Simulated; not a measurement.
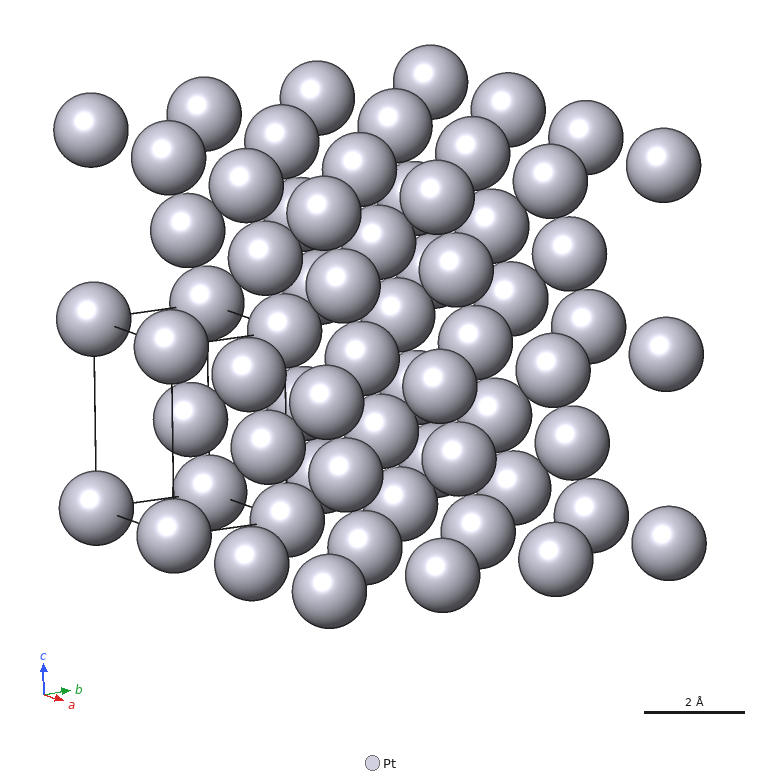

*The input geometry (spheres-only view of the reduced cell, repeated 3 × 3 × 2, seen at an oblique angle).*

# Single-point calculation of Pt

Pt (2 atoms in the cell), computed with DFT LDA, scalar-relativistic, plane waves, PAW, no spin polarisation.

The structure derives from a Materials Project entry. It belongs to a series of runs on one base structure; here: band edges of the strained film's bulk.

Input
```yaml
crystal:
  lattice:
    - [3.9621886247, -3.923e-07, 0.0019836849]
    - [-5.548e-07, 5.6033811537, 0.0022162483]
    - [-1.9804194873, 1.4013787104, 1.3519185458]
  atoms:
    - { symbol: Pt, position: [0.0, 0.5, 0.0] }
    - { symbol: Pt, position: [0.0, 0.0, 0.0] }
basis:
  ecutwfc: 420
kpoints:
  mp_grid: { grid: [9, 6, 25] }
hamiltonian:
  xc: lda
scf:
  occupations: { method: gaussian, width: 0.1 }
output:
  forces: true
  stress: true
  eigenvalues: true
```

Run on 4 threads of Intel Xeon (Sapphire Rapids), 176 GiB of memory available, shared host.

Command:
```bash
dft run input.yaml --threads 4 --pin off --max-ram 8192MiB --backend cpu --events-out ev --progress --plain --runs-dir out
```

The program's output
```
basis.fft_grid_basis auto: the FFT boxes are laid along the combinations [[1, 0, 1], [-1, 1, -2], [0, 0, 1]] of the cell's own vectors, 2.779, 3.893 and 2.777 Å long. The dense box has 20×30×20 points. Along the cell's own vectors, as sized, it would have 27×40×20, 1.80 times as many. basis.fft_grid_basis: typed keeps the cell's own vectors: state it where this run's energies or levels are differenced outside the engine with another run's, or held beside a run that keeps those vectors.
Engine: dft, x86_64-unknown-linux-gnu
Pseudopotentials: kind: paw
Pseudopotential: Pt, paw, valence charge 18, recommended cutoff 420 eV (normal), Pt.paw
Functional definition: SPW92
  exchange = slater_x
  correlation = pw_c
Crystal: 2 atoms, lattice volume = 30.025 Å³
Basis set: ecut = 420 eV, 591 PW (Γ), FFT grids on a1+a3, −a1+a2−2a3, a3
Bands: 22, of which v1, the nominal top of the filled ones, is band 18 counted from 1 (17 counted from 0)
Symmetry: 4 space group operations
Space group: P-1 (ITA 2), of the structure as read, at distance tolerance 3.1e-5 Å
k-points: 676 of 1350
Non-local potential: Pt, projectors of the file, l = 0: 3, l = 1: 2, l = 2: 2, l = 3: 1
PAW form: soft (Blöchl's): semilocal exchange-correlation on the pseudo side does not see the compensation charge
PAW frozen core: Pt, regenerated for the run's functional, and the local potential with it (the file was generated under x = pbe(κ = 0.804, μ = 0.2195149727645171), c = pbe(β = 0.06672455060314922))
PAW one-centre angular grid: Pt, 590 points (default); XC on 64 Gauss nodes
Initial density: superposition of atomic densities (neutral atoms: chi_scale 0, normalization atom), corrected by the library's trained network
Initial wavefunctions: pseudopotential atomic-orbital guess
Functional: x = slater, c = lda
SCF iter   1: F=—  HF=-24489.965481 eV  |F-HF|=—  |Δ(HF+E_count)|=         —  Δρ=6.84e-3  dr2=5.67e-3  ethr=1.77e-3  ⟨swp⟩=5.0  Hψ=59021  notcnv=0
preconditioner: auto → Kerker (q_TF=auto, 2.812 Å⁻¹)  [metal: Δε(μ)=0.000 eV  Ē_g=9.391 eV  σ=0.100 eV  W_gap=0.00  n_scr=12 (ndim 8)  ℏωp=30.3 eV  f_vac=0.000  D(μ)=3.58/eV (n_scr^D=46)]
SCF iter   2: F=—  HF=-24489.965678 eV  |F-HF|=—  |Δ(HF+E_count)|=   1.98e-4  Δρ=3.59e-3  dr2=1.40e-3  ethr=1.58e-5  ⟨swp⟩=2.1  Hψ=25013  notcnv=0
SCF iter   3: F=—  HF=-24489.965339 eV  |F-HF|=—  |Δ(HF+E_count)|=   3.39e-4  Δρ=2.42e-4  dr2=5.01e-6  ethr=3.88e-6  ⟨swp⟩=2.0  Hψ=20719  notcnv=0
SCF iter   4: F=—  HF=-24489.965339 eV  |F-HF|=—  |Δ(HF+E_count)|=   2.75e-7  Δρ=3.92e-5  dr2=2.33e-7  ethr=1.39e-8  ⟨swp⟩=2.2  Hψ=24986  notcnv=0
iter 5 did not close the SCF: its close was put off for the readings that it lacked (scf_convergence_deferred on its scf_iter line)
SCF iter   5: F=-24489.965339 eV  HF=-24489.965339 eV  |F-HF|=7.48e-9  |Δ(HF+E_count)|=   1.25e-8  Δρ=9.45e-6  dr2=2.07e-8  ethr=6.47e-10  ⟨swp⟩=1.2  Hψ=15614  notcnv=0
SCF iter   6: F=-24489.965339 eV  HF=-24489.965339 eV  |F-HF|=9.09e-11  |Δ(HF+E_count)|=   4.48e-9  Δρ=2.64e-6  dr2=1.06e-9  ethr=5.74e-11  ⟨swp⟩=1.9  Hψ=44664  notcnv=0
SCF 1 converged in 6 iterations: F = -24489.965339 eV  dr2 = 1.06e-9
  greatest PAW one-centre occupation: 1.000 electrons in one spin orbital (limit 2), on the Pt atom at site 1 (counted from 0), in its partial waves of l = 0
```

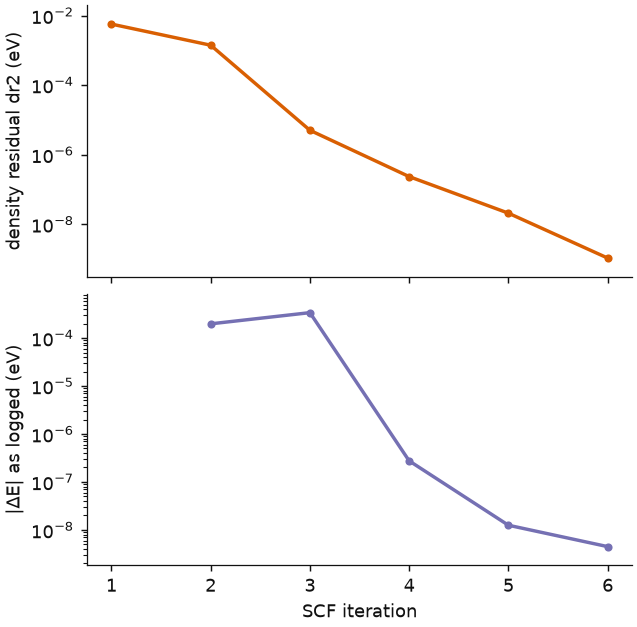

*Convergence of the self-consistent field: density residual dr2 and size of the energy change against the SCF iteration.*

The residual falls at every step.

```
SCF converged after 6 iterations
Free energy (F): -24489.965339 eV
Harris-Foulkes:  -24489.965339 eV  (|F-HF|=9.09e-11)
Internal energy: -24489.947374 eV  (E = F + TS)
E sigma→0 (E₀):  -24489.956356 eV
Entropy (-TS):   -0.017965 eV (-8.983 meV/atom)
Fermi energy:    23.173329 eV
--- Per-component energies (eV) ---
  E_band       = -266.532194
  E_kinetic    = 1277.320838
  E_local      = -2925.619574  (includes V_loc(G=0)·N_el)
  E_nonlocal   = 413.732786
  E_hartree    = 1081.852440
  E_xc         = -521.234847
  E_vxc        = -606.075734  (∫ρ·V_xc dr)
  E_paw        = -18355.238616  (= ΣΔE_a)
  E_vpaw       = -589.595158  (= ΣTr[D̂ρ^β])
  E_aug_tail   = 0.000344  (compensation charges beyond the density's cutoff)
  E_ewald      = -5461.688484
  E_core_change = 0.927739  (= ΣΔE_core)
  E_smearing   = -0.017965  (= −TS)
  E_closure    = 0.000000  (closes the sum)
  Σ components = -24489.965339   (vs F -24489.965339, Δ=0.00e0)
--- Forces (eV/Å), atoms counted from 1 ---
  atom   1  Pt     0.00000000     0.00000000     0.00000000
  atom   2  Pt     0.00000000     0.00000000     0.00000000
  max |Σ_I F_I| component: 0.00e0 eV/Å
--- Stress (GPa, compression-positive) ---
       -6.688086       0.071634       0.035980
        0.071634      -7.151426       0.015341
        0.035980       0.015341      -0.040952
  P = ⅓ Tr σ = -4.6268 GPa (-46.268 kbar)
--- Band table (eV; the first three rows and the last of 676) ---
  k-point 0: bands = ["-75.4701", "-75.4232", "-29.8305", "-29.5365", "-29.5288", "-29.3647", "-29.3534", "-29.3348", "12.8288", "16.0320", "16.4760", "19.1470", "19.1853", "19.6276", "21.4357", "21.6743", "23.1662", "23.5859", "23.7972", "25.0361", "32.2026", "34.3575"]
  k-point 1: bands = ["-75.4685", "-75.4242", "-29.8135", "-29.5361", "-29.5307", "-29.3881", "-29.3586", "-29.3359", "13.0132", "16.1342", "16.5700", "19.2515", "19.2695", "19.5140", "21.4320", "21.5662", "22.9609", "23.0683", "23.4764", "25.2304", "32.4857", "34.4983"]
  k-point 2: bands = ["-75.4638", "-75.4269", "-29.7687", "-29.5363", "-29.5327", "-29.4528", "-29.3743", "-29.3396", "13.5447", "16.4287", "16.8410", "19.2177", "19.4474", "19.5882", "21.2826", "21.4299", "21.4662", "22.7813", "23.1747", "25.2759", "32.9884", "34.8594"]
  k-point 675: bands = ["-75.4403", "-75.4331", "-29.8558", "-29.7742", "-29.4486", "-29.4352", "-29.4096", "-29.4068", "15.7650", "15.9566", "19.0574", "19.0898", "19.5345", "19.6079", "21.2668", "21.3577", "22.8361", "23.2551", "23.5346", "24.0049", "29.9518", "29.9711"]
```

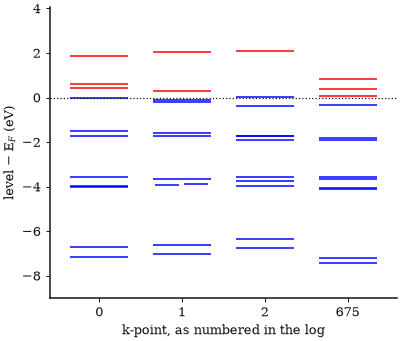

*Kohn–Sham levels near the Fermi level (dotted) at the few k-points that the log prints; levels within 0.02 eV of each other stand side by side.*

The system is metallic on the full mesh.

Summary

- outcome: converged
- space group (tolerance 0.01 Å): Immm (71)
- electrons treated: 36
- free energy: −24489.9653 eV
- Fermi energy: 23.173 eV
- gap on the k-point mesh: none (metallic)
- pressure: −4.63 GPa
- largest force (length of the vector): under 0.001 eV/Å
- wall time: 5.1 s (CPU time 17 s)
- peak memory: 0.62 GiB

Remarks

Spin–orbit coupling is left out, which matters for Pt.
